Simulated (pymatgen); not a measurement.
# X-ray and neutron powder patterns of ZnH₂O₂

ZnH₂O₂ in the trigonal space group P3̄m1, with a = 3.239 Å and c = 4.516 Å (computed by DFT). Both patterns were computed from this one structure by kinematic theory, for Cu Kα₁ radiation (1.5406 Å) and neutrons of 2.41 Å (nuclear scattering alone). The axis Q = 4π sin θ/λ doesn’t depend on the wavelength, so lines of the same planes stand at the same place.

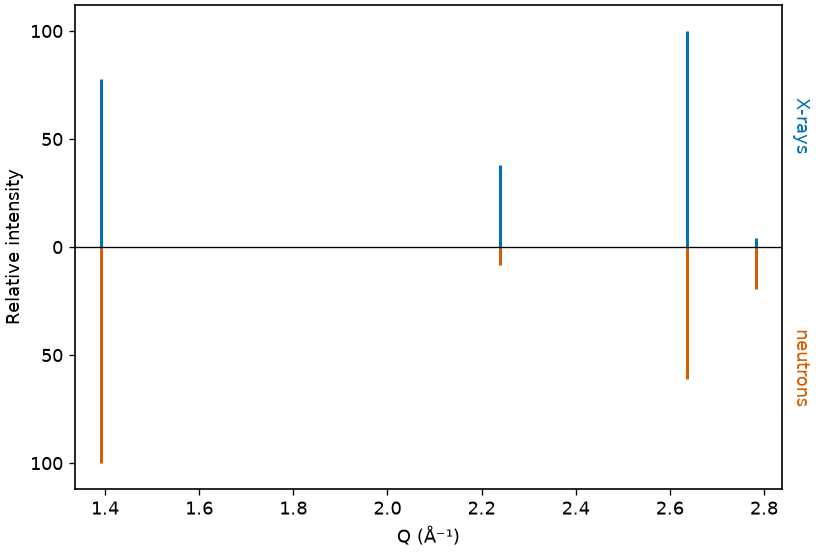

In the range that both cover, (011) (d = 2.383 Å) is the strongest line with X-rays and (001) (d = 4.516 Å) with neutrons. (011) goes from 100 % with X-rays to 61 % with neutrons. X-rays scatter from electrons, so Zn with 30 of them outweighs H with 1, and the atoms' scattering falls off towards high Q. Neutrons scatter from nuclei, without such a fall-off, and with scattering lengths that have nothing to do with the number of electrons: 5.7 fm for Zn, 5.8 fm for O and −3.7 fm for H. The negative sign of H means a phase opposite to that of the other nuclei. Both patterns are scaled to their strongest line in the range shown; lines under about 0.5 % are missing. The run says nothing on whether this crystal structure is the stable one.

What the underlying runs cost (pymatgen, ZnH2O2), all on 1 thread of Arm Neoverse V2, shared host:

| run | wall time |
| --- | --- |
| X-ray powder pattern | 1.3 s |
| neutron powder pattern | 1.3 s |
